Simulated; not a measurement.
# Infrared lines of BaO₂

BaO₂ (space group I4/mmm, No. 139), a = 3.734 Å and c = 6.640 Å. Zone-centre modes computed with LDA by linear response (a plane-wave cutoff of 420 eV and 10 × 10 × 10 k-points), at the computed lattice constants. Each line is drawn with a width of 12 cm⁻¹, chosen for the plot; the lines are those of transverse modes, and the longitudinal ones of polar modes lie higher.

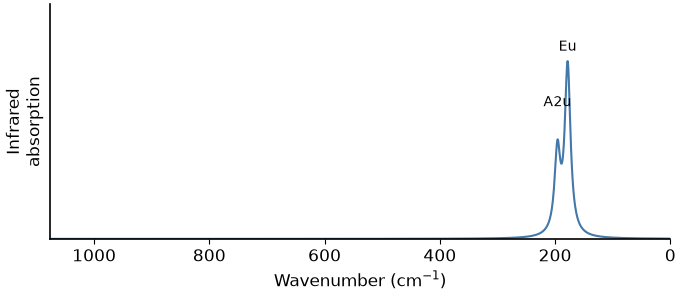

The primitive cell has three atoms, so there are 6 optical modes at the zone centre; they fall on four frequencies. The strongest infrared line is the Eu one at 178.2 cm⁻¹.

| frequency (cm⁻¹) | modes | symmetry | infrared (strongest = 100) |
| --- | --- | --- | --- |
| 178.2 | 2 | Eu | 100 |
| 186.1 | 2 | Eg | 0 |
| 195.9 | 1 | A2u | 48 |
| 942.7 | 1 | A1g | 0 |

Measured cost: 70 s on 2 threads of Arm Neoverse V2, shared host (DFPT phonons, LDA, BaO2, 3 atoms, k-mesh 10×10×10, cutoff 420 eV).
